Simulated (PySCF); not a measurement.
**BF3 (boron trifluoride), step by step**

Aim: a structure relaxation (KT2/6-311G**), then vibrational wavenumbers, then the energy (NEVPT2(4,4)/def2-SVP), then attachment energies (EOM-CCSD/def2-mTZVPP) of BF3 (boron trifluoride). Input form: a Python script.

The results are computed with PySCF 2.14.0.

## 1. Starting point

The species is BF3 (4 atoms), meant as a singlet with charge 0. SMILES: `FB(F)F`. Geometry: a rough force-field guess. The run starts from this shape.

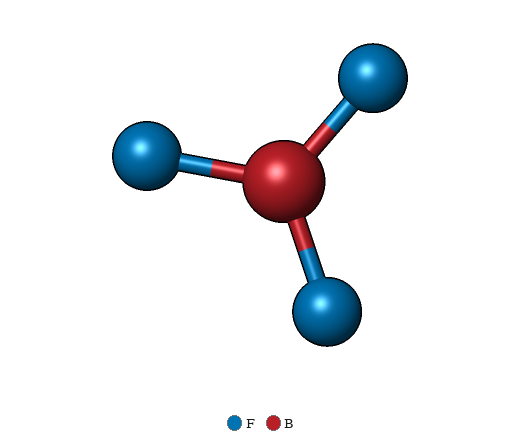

Viewed from a chosen angle; fluorine blue, boron red.

## 2. A structure relaxation at KT2/6-311G(d,p) (sfX2C, density fitting with cc-pvqz-jkfit) (run 1)

The input, job.py:

```python
from pyscf import gto, dft
from pyscf.geomopt.geometric_solver import kernel as optimise

mol = gto.M(
    atom=[
    ('F', (0.626400, 0.215000, 1.301500)),
    ('B', (-0.008800, -0.009100, -0.005400)),
    ('F', (-0.272700, -1.366500, -0.438400)),
    ('F', (-0.289400, 1.100300, -0.877900)),
],
    max_memory=1860,
    verbose=4,
    charge=0,
    basis='6-311g**',
    spin=0,
)

mf = dft.RKS(mol, xc='kt2')
mf = mf.sfx2c1e()
mf = mf.density_fit(auxbasis='cc-pvqz-jkfit')
converged, mol_eq = optimise(mf, maxsteps=100)
print('converged:', converged)
print(mol_eq.tostring())

mf.reset(mol_eq)
mol = mol_eq
mf.kernel()
etot = mf.e_tot
print('Final energy', etot)
```

Launch:

```bash
$ OMP_NUM_THREADS=1 python job.py
```

What it wrote:

```text
PySCF version 2.14.0

[INPUT] num. atoms = 4
[INPUT] num. electrons = 32
[INPUT] charge = 0
[INPUT] spin (= nelec alpha-beta = 2S) = 0
[INPUT] symmetry False subgroup None
[INPUT] Mole.unit = angstrom
[INPUT] Symbol           X                Y                Z      unit          X                Y                Z       unit  Magmom
[INPUT]  1 F      0.626400000000   0.215000000000   1.301500000000 AA    1.183724444428   0.406291116781   2.459478551121 Bohr   0.0
[INPUT]  2 B     -0.008800000000  -0.009100000000  -0.005400000000 AA   -0.016629589896  -0.017196507734  -0.010204521073 Bohr   0.0
[INPUT]  3 F     -0.272700000000  -1.366500000000  -0.438400000000 AA   -0.515328314169  -2.582310749218  -0.828455933009 Bohr   0.0
[INPUT]  4 F     -0.289400000000   1.100300000000  -0.877900000000 AA   -0.546886740449   2.079265654859  -1.658990564756 Bohr   0.0

nuclear repulsion = 100.292266305785
number of shells = 32
number of NR pGTOs = 124
number of NR cGTOs = 72
basis = 6-311g**
ecp = {}
Create scanner for <class 'pyscf.df.grad.rks.Gradients'>
Create scanner for <class 'pyscf.df.df_jk.DFsfX2C1eRKS'>

maxiter                   100
----------------------------------------------------------
Custom engine selected.
Bonds will be generated from interatomic distances less than 1.20 times sum of covalent radii
12 internal coordinates being used (instead of 12 Cartesians)
Internal coordinate system (atoms numbered from 1):
Distance 1-2
Distance 2-3
Distance 2-4
Angle 1-2-4
Angle 3-2-4
Out-of-Plane 2-1-3-4
Translation-X 1-4
Translation-Y 1-4
Translation-Z 1-4
Rotation-A 1-4
Rotation-B 1-4
Rotation-C 1-4
> ===== Optimization Info: ====
> Job type: Energy minimization
> Maximum number of optimization cycles: 100
> Initial / maximum trust radius (Angstrom): 0.100 / 0.300
> Convergence Criteria:
> Will converge when all 5 criteria are reached:
>  |Delta-E| < 1.00e-06
>  RMS-Grad  < 3.00e-04
>  Max-Grad  < 4.50e-04
>  RMS-Disp  < 1.20e-03
>  Max-Disp  < 1.80e-03
> === End Optimization Info ===

Geometry optimization cycle 1
Cartesian coordinates (Angstrom)
 Atom        New coordinates             dX        dY        dZ
   F   0.626400   0.215000   1.301500    0.000000 -0.000000  0.000000
   B  -0.008800  -0.009100  -0.005400    0.000000  0.000000  0.000000
   F  -0.272700  -1.366500  -0.438400    0.000000  0.000000  0.000000
   F  -0.289400   1.100300  -0.877900    0.000000  0.000000  0.000000

WARN: Mole.unit (angstrom) is changed to Bohr

New geometry
   1 F      0.626400000000   0.215000000000   1.301500000000 AA    1.183724444428   0.406291116781   2.459478551121 Bohr
   2 B     -0.008800000000  -0.009100000000  -0.005400000000 AA   -0.016629589896  -0.017196507734  -0.010204521073 Bohr
   3 F     -0.272700000000  -1.366500000000  -0.438400000000 AA   -0.515328314169  -2.582310749218  -0.828455933009 Bohr
   4 F     -0.289400000000   1.100300000000  -0.877900000000 AA   -0.546886740449   2.079265654859  -1.658990564756 Bohr

******** <class 'pyscf.scf.hf.DFsfX2C1eRKS_Scanner'> ********
method = DFsfX2C1eRKS_Scanner
initial guess = minao
damping factor = 0
level_shift factor = 0
DIIS = <class 'pyscf.scf.diis.CDIIS'>
diis_start_cycle = 1
diis_space = 8
diis_damp = 0
SCF conv_tol = 1e-09
SCF conv_tol_grad = None
SCF max_cycles = 50
direct_scf = False
XC library pyscf.dft.libxc version 7.0.0
    S. Lehtola, C. Steigemann, M. J.T. Oliveira, and M. A.L. Marques.,  SoftwareX 7, 1–5 (2018)
XC functionals = kt2
radial grids:
    Treutler-Ahlrichs [JCP 102, 346 (1995); DOI:10.1063/1.469408] (M4) radial grids

becke partition: Becke, JCP 88, 2547 (1988); DOI:10.1063/1.454033
pruning grids: <function nwchem_prune>
grids dens level: 3
symmetrized grids: False
atomic radii adjust function: <function treutler_atomic_radii_adjust>
small_rho_cutoff = 0

******** <class 'pyscf.x2c.sfx2c1e.SpinFreeX2CHelper'> ********
approx = 1e
xuncontract = 1
Set gradient conv threshold to 3.16228e-05
Initial guess from minao.
tot grids = 56832
init E= -329.232721279215
  HOMO = -0.46635362218604  LUMO = -0.06440524925367  gap/eV = 10.93757
cycle= 1 E= -329.011405482614  delta_E= 0.221  |g|=  1.1  |ddm|= 1.67
  HOMO = -0.230213509070634  LUMO = -0.0677230340101538  gap/eV = 4.42159
cycle= 2 E= -328.220868965675  delta_E= 0.791  |g|= 2.45  |ddm|= 1.52
  HOMO = -0.363995914138267  LUMO = -0.0549979283584179  gap/eV = 8.40826
cycle= 3 E= -329.204589374955  delta_E= -0.984  |g|= 0.0794  |ddm|= 1.11
  HOMO = -0.368257979285677  LUMO = -0.0754641942131116  gap/eV = 7.96732
cycle= 4 E= -329.205190093194  delta_E= -0.000601  |g|= 0.076  |ddm|= 0.0973
  HOMO = -0.369829919727788  LUMO = -0.0736635800196659  gap/eV = 8.05910
cycle= 5 E= -329.206009993963  delta_E= -0.00082  |g|= 0.0279  |ddm|= 0.0399
  HOMO = -0.36841741197978  LUMO = -0.071378498693992  gap/eV = 8.08284
cycle= 6 E= -329.206147156401  delta_E= -0.000137  |g|= 0.00374  |ddm|= 0.0151
  HOMO = -0.36871212399778  LUMO = -0.0713974809741913  gap/eV = 8.09034
cycle= 7 E= -329.206149313853  delta_E= -2.16e-06  |g|= 0.000836  |ddm|= 0.00149
  HOMO = -0.368738018198451  LUMO = -0.0714072530598315  gap/eV = 8.09078
cycle= 8 E= -329.20614937056  delta_E= -5.67e-08  |g|= 0.000583  |ddm|= 0.000572
  HOMO = -0.368747181923279  LUMO = -0.0714114675791961  gap/eV = 8.09092
[... 5 lines left out ...]
converged SCF energy = -329.206149424261
[... 12 lines left out ...]
Step    0 : Gradient = 8.072e-02/9.768e-02 (rms/max) Energy = -329.2061494243
[... 65 lines left out ...]
converged SCF energy = -329.246380588277
[... 78 lines left out ...]
converged SCF energy = -329.24317665751
[... 76 lines left out ...]
converged SCF energy = -329.247651123405
[... 78 lines left out ...]
converged SCF energy = -329.247493711681
[... 76 lines left out ...]
converged SCF energy = -329.248677173846
[... 72 lines left out ...]
converged SCF energy = -329.248710644846
[... 72 lines left out ...]
converged SCF energy = -329.248707336114
[... 72 lines left out ...]
converged SCF energy = -329.24870940667
[... 74 lines left out ...]
converged SCF energy = -329.248706365823
[... 71 lines left out ...]
converged SCF energy = -329.248707790774
[... 72 lines left out ...]
converged SCF energy = -329.248709106193
[... 72 lines left out ...]
converged SCF energy = -329.248708278479
[... 1 line left out ...]
******** <class 'pyscf.grad.rhf.Gradients_Scanner'> for <class 'pyscf.scf.hf.DFsfX2C1eRKS_Scanner'> ********
unit = Eh/Bohr
grid_response = False
--------------- DFsfX2C1eRKS_Scanner gradients ---------------
         x                y                z
0 F    -0.0001543534     0.0002608302    -0.0003414394
1 B     0.0002438897    -0.0000781955     0.0000788501
2 F     0.0000154067     0.0004506422     0.0000141514
3 F     0.0002067254    -0.0002373837     0.0001696257
----------------------------------------------
cycle 13: E = -329.248708278  dE = 8.27714e-07  norm(grad) = 0.000782066
Step   12 : Displace = 6.603e-04/9.239e-04 (rms/max) Trust = 6.196e-04 (=) Grad = 3.633e-04/4.039e-04 (rms/max) E (change) = -329.2487082785 (+8.277e-07) Quality = -1.061
Not rejecting step - energy change meets convergence criteria
Hessian Eigenvalues: 1.28706e-02 4.99789e-02 5.00000e-02 ... 3.71789e-01 4.88745e-01 1.03695e+00

Geometry optimization cycle 14
Cartesian coordinates (Angstrom)
 Atom        New coordinates             dX        dY        dZ
   F   0.536902   0.143396   1.176025    0.000114 -0.000152  0.000038
   B  -0.020084  -0.048562   0.002427   -0.000068  0.000295 -0.000103
   F  -0.288816  -1.267700  -0.405985    0.000239 -0.000043  0.000259
   F  -0.309467   0.979643  -0.761733    0.000076  0.000329 -0.000293
New geometry
   1 F      0.536901567407   0.143395706714   1.176024636140 AA    1.014596918249   0.270978613129   2.222364478047 Bohr
   2 B     -0.020083899738  -0.048562182982   0.002427066686 AA   -0.037953070018  -0.091769225846   0.004586491323 Bohr
   3 F     -0.288816145625  -1.267699844843  -0.405985109859 AA   -0.545783415584  -2.395605514908  -0.767200668285 Bohr
   4 F     -0.309467454656   0.979643224586  -0.761733223950 AA   -0.584808733767   1.851257394253  -1.439467173248 Bohr

******** <class 'pyscf.scf.hf.DFsfX2C1eRKS_Scanner'> ********
method = DFsfX2C1eRKS_Scanner
initial guess = minao
damping factor = 0
level_shift factor = 0
DIIS = <class 'pyscf.scf.diis.CDIIS'>
diis_start_cycle = 1
diis_space = 8
diis_damp = 0
SCF conv_tol = 1e-09
SCF conv_tol_grad = None
SCF max_cycles = 50
direct_scf = False
XC library pyscf.dft.libxc version 7.0.0
    S. Lehtola, C. Steigemann, M. J.T. Oliveira, and M. A.L. Marques.,  SoftwareX 7, 1–5 (2018)
XC functionals = kt2
radial grids:
    Treutler-Ahlrichs [JCP 102, 346 (1995); DOI:10.1063/1.469408] (M4) radial grids

becke partition: Becke, JCP 88, 2547 (1988); DOI:10.1063/1.454033
pruning grids: <function nwchem_prune>
grids dens level: 3
symmetrized grids: False
atomic radii adjust function: <function treutler_atomic_radii_adjust>
small_rho_cutoff = 0

******** <class 'pyscf.x2c.sfx2c1e.SpinFreeX2CHelper'> ********
approx = 1e
xuncontract = 1
Set gradient conv threshold to 3.16228e-05
tot grids = 56832
init E= -329.248466896044
  HOMO = -0.365277301704815  LUMO = -0.00624562865767686  gap/eV = 9.76975
cycle= 1 E= -329.248708806594  delta_E= -0.000242  |g|= 0.000271  |ddm|= 0.000869
  HOMO = -0.365174840688301  LUMO = -0.0061423577421067  gap/eV = 9.76977
cycle= 2 E= -329.24870878683  delta_E= 1.98e-08  |g|= 0.00046  |ddm|= 0.000355
  HOMO = -0.36518428307015  LUMO = -0.00615260752805824  gap/eV = 9.76975
cycle= 3 E= -329.248708818602  delta_E= -3.18e-08  |g|= 5.54e-05  |ddm|= 0.000198
  HOMO = -0.36519061408455  LUMO = -0.00616010019729885  gap/eV = 9.76972
cycle= 4 E= -329.248708819036  delta_E= -4.34e-10  |g|= 8.16e-06  |ddm|= 4e-05
  HOMO = -0.365189320217016  LUMO = -0.00615860088657172  gap/eV = 9.76972
Extra cycle  E= -329.248708819022  delta_E= 1.35e-11  |g|= 1.28e-05  |ddm|= 1.04e-05
converged SCF energy = -329.248708819022

******** <class 'pyscf.grad.rhf.Gradients_Scanner'> for <class 'pyscf.scf.hf.DFsfX2C1eRKS_Scanner'> ********
unit = Eh/Bohr
grid_response = False
--------------- DFsfX2C1eRKS_Scanner gradients ---------------
         x                y                z
0 F    -0.0000877312     0.0001917829    -0.0002265465
1 B     0.0001788624     0.0000103307     0.0000361725
2 F     0.0000365725     0.0003088648     0.0000407426
3 F     0.0001861360    -0.0001186037     0.0000715722
----------------------------------------------
cycle 14: E = -329.248708819  dE = -5.40543e-07  norm(grad) = 0.000530508
Step   13 : Displace = 3.061e-04/3.357e-04 (rms/max) Trust = 3.098e-04 (-) Grad = 2.227e-04/2.584e-04 (rms/max) E (change) = -329.2487088190 (-5.405e-07) Quality = 1.225
Hessian Eigenvalues: 1.28706e-02 4.99789e-02 5.00000e-02 ... 3.71789e-01 4.88745e-01 1.03695e+00
Converged! =D

converged: True
F           0.53690157        0.14339571        1.17602464
B          -0.02008390       -0.04856218        0.00242707
F          -0.28881615       -1.26769984       -0.40598511
F          -0.30946745        0.97964322       -0.76173322

******** <class 'pyscf.df.df_jk.DFsfX2C1eRKS'> ********
method = DFsfX2C1eRKS
initial guess = minao
damping factor = 0
level_shift factor = 0
DIIS = <class 'pyscf.scf.diis.CDIIS'>
diis_start_cycle = 1
diis_space = 8
diis_damp = 0
SCF conv_tol = 1e-09
SCF conv_tol_grad = None
SCF max_cycles = 50
direct_scf = False
XC library pyscf.dft.libxc version 7.0.0
    S. Lehtola, C. Steigemann, M. J.T. Oliveira, and M. A.L. Marques.,  SoftwareX 7, 1–5 (2018)
XC functionals = kt2
radial grids:
    Treutler-Ahlrichs [JCP 102, 346 (1995); DOI:10.1063/1.469408] (M4) radial grids

becke partition: Becke, JCP 88, 2547 (1988); DOI:10.1063/1.454033
pruning grids: <function nwchem_prune>
grids dens level: 3
symmetrized grids: False
atomic radii adjust function: <function treutler_atomic_radii_adjust>
small_rho_cutoff = 0

******** <class 'pyscf.x2c.sfx2c1e.SpinFreeX2CHelper'> ********
approx = 1e
xuncontract = 1
Set gradient conv threshold to 3.16228e-05
Initial guess from minao.
tot grids = 56832
init E= -329.607478932613
  HOMO = -0.480064358353432  LUMO = -0.03424126877783  gap/eV = 12.13146
cycle= 1 E= -329.099396293065  delta_E= 0.508  |g|= 1.02  |ddm|= 1.84
  HOMO = -0.232711854151013  LUMO = 0.0235432075248436  gap/eV = 6.97306
cycle= 2 E= -328.786519051892  delta_E= 0.313  |g|= 1.77  |ddm|= 1.11
  HOMO = -0.362924824620237  LUMO = 0.00298784964274033  gap/eV = 9.95699
cycle= 3 E= -329.248131087172  delta_E= -0.462  |g|= 0.0507  |ddm|= 0.75
  HOMO = -0.366766498135942  LUMO = -0.00848497758415334  gap/eV = 9.74934
cycle= 4 E= -329.248667967122  delta_E= -0.000537  |g|= 0.0149  |ddm|= 0.0578
  HOMO = -0.364971599579814  LUMO = -0.00612296608523977  gap/eV = 9.76477
cycle= 5 E= -329.24870790523  delta_E= -3.99e-05  |g|= 0.00249  |ddm|= 0.013
  HOMO = -0.365157370849992  LUMO = -0.00613640452734288  gap/eV = 9.76946
cycle= 6 E= -329.248708792483  delta_E= -8.87e-07  |g|= 0.000423  |ddm|= 0.00094
  HOMO = -0.365182902680385  LUMO = -0.00615419342681633  gap/eV = 9.76967
cycle= 7 E= -329.248708799635  delta_E= -7.15e-09  |g|= 0.000361  |ddm|= 0.000299
  HOMO = -0.36519150521131  LUMO = -0.00616067613701077  gap/eV = 9.76973
cycle= 8 E= -329.248708819035  delta_E= -1.94e-08  |g|= 9.08e-06  |ddm|= 0.000144
  HOMO = -0.36518997786122  LUMO = -0.00615927648131276  gap/eV = 9.76972
cycle= 9 E= -329.248708819047  delta_E= -1.19e-11  |g|= 6.21e-08  |ddm|= 4.88e-06
  HOMO = -0.365189972247808  LUMO = -0.00615927663760729  gap/eV = 9.76972
Extra cycle  E= -329.248708819047  delta_E= 4.55e-13  |g|= 7.84e-08  |ddm|= 5.29e-08
converged SCF energy = -329.248708819047
Final energy -329.2487088190466
```

It took 47 s on 1 thread of Intel Xeon Platinum 8488C (Sapphire Rapids), shared host; peak memory 0.6 GiB.

Steps, from the record of the run:

| step | energy from the first frame kept (eV) | largest force (eV/Å) |
| --- | --- | --- |
| 0 | 0.0000 | 5.0231 |
| 1 | -1.0947 | 1.5758 |
| 2 | -1.0076 | 1.7279 |
| 3 | -1.1293 | 0.7468 |
| 4 | -1.1250 | 0.7359 |
| 5 | -1.1572 | 0.1037 |
| 6 | -1.1581 | 0.0330 |
| 7 | -1.1581 | 0.0547 |
| 8 | -1.1581 | 0.0325 |
| 9 | -1.1580 | 0.0594 |
| 10 | -1.1581 | 0.0475 |
| 11 | -1.1581 | 0.0277 |
| 12 | -1.1581 | 0.0235 |
| 13 | -1.1581 | 0.0161 |

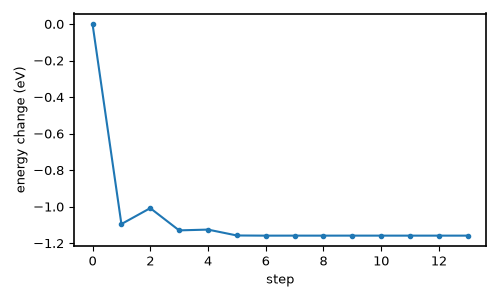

Energy along the run.

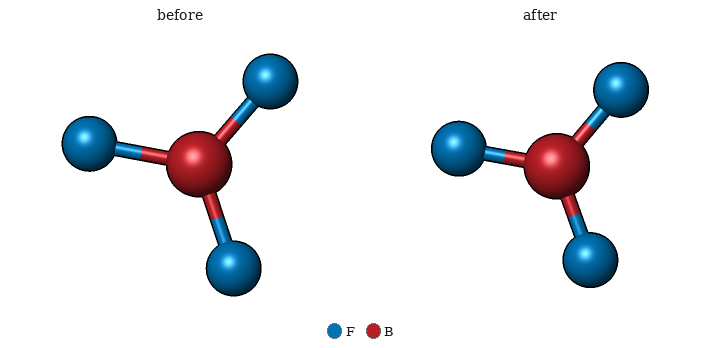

Before and after, at one scale.

After the run. Bond lengths: F1–B2 1.313 Å, B2–F3 1.314 Å, B2–F4 1.313 Å. Angles: F1–B2–F3 120.0°, F1–B2–F4 119.9°, F3–B2–F4 120.0°.

## 3. The harmonic vibrations at KT2/6-311G(d,p) (sfX2C, density fitting with cc-pvqz-jkfit) (run 2)

The input, input.py:

```python
from pyscf import gto, dft, symm
from pyscf.hessian import thermo

system = gto.M(
    atom=[
    ('F', (0.557450, 0.191299, 1.173680)),
    ('B', (0.000383, -0.000026, -0.000179)),
    ('F', (-0.268371, -1.218949, -0.408671)),
    ('F', (-0.289297, 1.027664, -0.764908)),
],
    verbose=4,
    spin=0,
    charge=0,
    basis='6-311g**',
    max_memory=1860,
)

myscf = dft.RKS(system, xc='kt2')
myscf = myscf.x2c()
myscf = myscf.density_fit(auxbasis='cc-pvqz-jkfit')
myscf.kernel()

etot = myscf.e_tot
print(f'total energy: {etot:.8f} hartree')
hess = myscf.Hessian().kernel()
modes = thermo.harmonic_analysis(system, hess)
thermo.dump_normal_mode(system, modes)
symm.geom.TOLERANCE = 1e-3  # for the symmetry number
th = thermo.thermo(myscf, modes['freq_au'], 500, 101325)
thermo.dump_thermo(system, th)
```

Launch:

```bash
$ OMP_NUM_THREADS=1 python input.py
```

What it wrote:

```text
PySCF version 2.14.0

[INPUT] num. atoms = 4
[INPUT] num. electrons = 32
[INPUT] charge = 0
[INPUT] spin (= nelec alpha-beta = 2S) = 0
[INPUT] symmetry False subgroup None
[INPUT] Mole.unit = angstrom
[INPUT] Symbol           X                Y                Z      unit          X                Y                Z       unit  Magmom
[INPUT]  1 F      0.557450000000   0.191299000000   1.173680000000 AA    1.053427828139   0.361502717903   2.217933757880 Bohr   0.0
[INPUT]  2 B      0.000383000000  -0.000026000000  -0.000179000000 AA    0.000723765106  -0.000049132879  -0.000338260976 Bohr   0.0
[INPUT]  3 F     -0.268371000000  -1.218949000000  -0.408671000000 AA   -0.507147689776  -2.303479769812  -0.772276265052 Bohr   0.0
[INPUT]  4 F     -0.289297000000   1.027664000000  -0.764908000000 AA   -0.546692098658   1.942003508075  -1.445466630489 Bohr   0.0

nuclear repulsion = 110.923333407328
number of shells = 32
number of NR pGTOs = 124
number of NR cGTOs = 72
basis = 6-311g**
ecp = {}

******** <class 'pyscf.df.df_jk.DFsfX2C1eRKS'> ********
method = DFsfX2C1eRKS
initial guess = minao
damping factor = 0
level_shift factor = 0
DIIS = <class 'pyscf.scf.diis.CDIIS'>
diis_start_cycle = 1
diis_space = 8
diis_damp = 0
SCF conv_tol = 1e-09
SCF conv_tol_grad = None
SCF max_cycles = 50
direct_scf = False
XC library pyscf.dft.libxc version 7.0.0
    S. Lehtola, C. Steigemann, M. J.T. Oliveira, and M. A.L. Marques.,  SoftwareX 7, 1–5 (2018)
XC functionals = kt2
radial grids:
    Treutler-Ahlrichs [JCP 102, 346 (1995); DOI:10.1063/1.469408] (M4) radial grids

becke partition: Becke, JCP 88, 2547 (1988); DOI:10.1063/1.454033
pruning grids: <function nwchem_prune>
grids dens level: 3
symmetrized grids: False
atomic radii adjust function: <function treutler_atomic_radii_adjust>
small_rho_cutoff = 0

******** <class 'pyscf.x2c.sfx2c1e.SpinFreeX2CHelper'> ********
approx = 1e
xuncontract = 1
Set gradient conv threshold to 3.16228e-05
[... 1 set-up line as earlier in the session ...]
tot grids = 56832
init E= -329.607479882559
  HOMO = -0.480064452634931  LUMO = -0.0342411824719733  gap/eV = 12.13147
cycle= 1 E= -329.099396660168  delta_E= 0.508  |g|= 1.02  |ddm|= 1.84
  HOMO = -0.232712077347205  LUMO = 0.0235434909203928  gap/eV = 6.97307
cycle= 2 E= -328.786520480962  delta_E= 0.313  |g|= 1.77  |ddm|= 1.11
  HOMO = -0.362924984098122  LUMO = 0.00298802384347795  gap/eV = 9.95700
cycle= 3 E= -329.248131290209  delta_E= -0.462  |g|= 0.0507  |ddm|= 0.75
  HOMO = -0.366766606978103  LUMO = -0.00848479076326925  gap/eV = 9.74934
cycle= 4 E= -329.248668170566  delta_E= -0.000537  |g|= 0.0149  |ddm|= 0.0578
  HOMO = -0.364971698917998  LUMO = -0.00612266136580075  gap/eV = 9.76478
cycle= 5 E= -329.248708110106  delta_E= -3.99e-05  |g|= 0.00248  |ddm|= 0.013
  HOMO = -0.365158425327159  LUMO = -0.00613644628530352  gap/eV = 9.76949
cycle= 6 E= -329.248709011278  delta_E= -9.01e-07  |g|= 0.000171  |ddm|= 0.000912
  HOMO = -0.365192406274097  LUMO = -0.00616120352876237  gap/eV = 9.76974
cycle= 7 E= -329.248709015405  delta_E= -4.13e-09  |g|= 2.04e-05  |ddm|= 8.55e-05
  HOMO = -0.365190407743967  LUMO = -0.00615935383729038  gap/eV = 9.76973
cycle= 8 E= -329.248709015395  delta_E= 1.01e-11  |g|= 2.19e-05  |ddm|= 1.6e-05
  HOMO = -0.365189836522742  LUMO = -0.00615893781193932  gap/eV = 9.76973
Extra cycle  E= -329.248709015187  delta_E= 2.08e-10  |g|= 4.33e-05  |ddm|= 2.56e-05
converged SCF energy = -329.248709015187
total energy: -329.24870902 hartree
Mode                                 0                   1                   2
Irrep
Freq [cm^-1]                      454.5169            463.4056            664.7970
Reduced mass [au]                  17.8243             17.8123             11.6079
Force const [Dyne/A]                2.1695              2.2537              3.0226
Char temp [K]                     653.9487            666.7374            956.4948
Normal mode                   x     y     z       x     y     z       x     y     z
       0   F                 0.03  0.11  0.05   -0.03  0.09 -0.09    0.05 -0.00 -0.02
       1   B                 0.03 -0.05  0.07   -0.03 -0.07 -0.05   -0.25  0.02  0.12
       2   F                -0.06  0.02 -0.13   -0.01 -0.11  0.00    0.05 -0.00 -0.02
       3   F                 0.01 -0.10  0.04    0.06  0.06  0.11    0.05 -0.00 -0.02
Mode                                 3                   4                   5
Irrep
Freq [cm^-1]                      864.9955           1456.1957           1457.2842
Reduced mass [au]                  18.9971             12.0953             12.0992
Force const [Dyne/A]                8.3746             15.1114             15.1389
Char temp [K]                    1244.5359           2095.1414           2096.7075
Normal mode                   x     y     z       x     y     z       x     y     z
       0   F                 0.06  0.02  0.12    0.04  0.01  0.08   -0.01 -0.01 -0.02
       1   B                 0.00 -0.00 -0.00   -0.11  0.04 -0.24    0.03  0.26  0.03
       2   F                -0.03 -0.12 -0.04    0.01  0.02  0.01   -0.02 -0.09 -0.03
       3   F                -0.03  0.11 -0.08    0.02 -0.05  0.04    0.01 -0.05  0.03
temperature 500.0000 [K]
pressure 101325.00 [Pa]
Rotational constants [GHz] 10.28140 10.28139 5.14070
Symmetry number 3
Zero-point energy (ZPE) 0.01221 [Eh]   32067.067 [J/mol]
                           tot       elec      trans        rot        vib
Entropy [J/mol/K]       290.538      0.000    172.081     97.294     21.162
Cv [J/mol/K]             55.173      0.000     12.472     12.472     30.230
Cp [J/mol/K]             63.488      0.000     20.786     12.472     30.230
Internal energy [J/mol]                      6235.845   6235.845  38914.946
Internal energy [Eh]   -329.22914  -329.24871
Enthalpy [J/mol]                            10393.075   6235.845  38914.946
Enthalpy [Eh]          -329.22755
Gibbs free energy [J/mol]                  -75647.481 -42411.233  28333.811
Gibbs free energy [Eh] -329.28288
```

Run time: 25 s. Hardware: 1 thread of Intel Xeon Platinum 8488C (Sapphire Rapids), shared host; peak memory 0.86 GiB.

(Continued in part 2 of 3.)
